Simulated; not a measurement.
# Monolayer ZrSiTe: bands and energy distribution curves

A single sheet of ZrSiTe, cut from the crystal (space group P4/nmm), with relaxed atoms (a = 3.690 Å in the plane). On the left, the states along lines of the zone; on the right, cuts at fixed wave vector, each scaled to its own maximum. Taken from an LDA calculation by the program (a plane-wave cutoff of 420 eV and 8 × 8 × 1 k-points). Zero is the Fermi level.

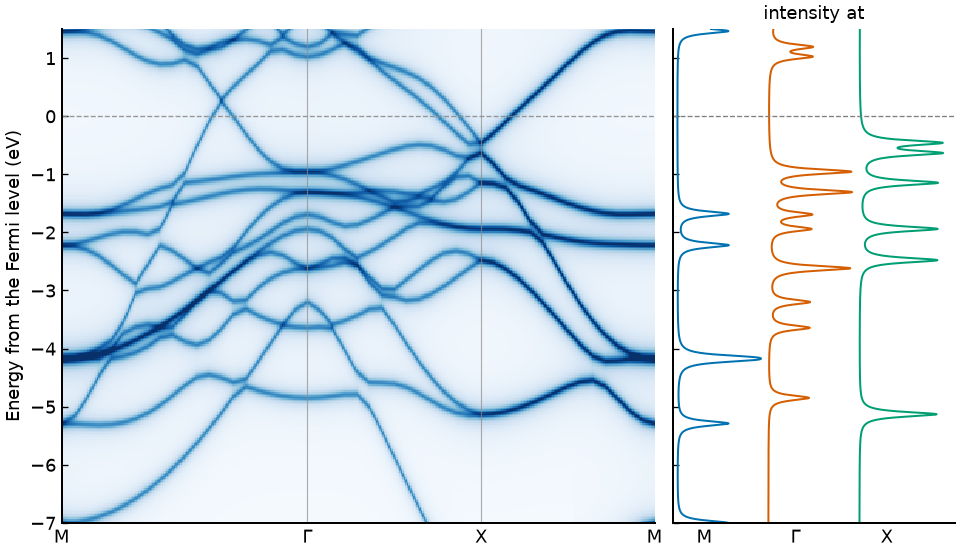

Bands cross the Fermi level on this path, so the sheet is a metal in this calculation. Read downwards, the filled peaks at M begin at −1.68, −2.22, −4.17 and −5.29 eV.

For this picture levels are drawn 100 meV wide (full width at half height), and joined by number between the computed points, so a crossing can look like a narrow gap; dark means much weight. The map holds no matrix elements and no lifetime beyond the drawn width, so a measured spectrum would differ in brightness. Photoemission itself sees only the part below zero. The run has no spin–orbit coupling, which matters for Te.

The run (SCF, states at listed k-points, fields at the nuclei and DOS, LDA, ZrSiTe, 6 atoms, k-mesh 8×8×1, cutoff 420 eV) took 23 s on 2 threads of Arm Neoverse V1, shared host.
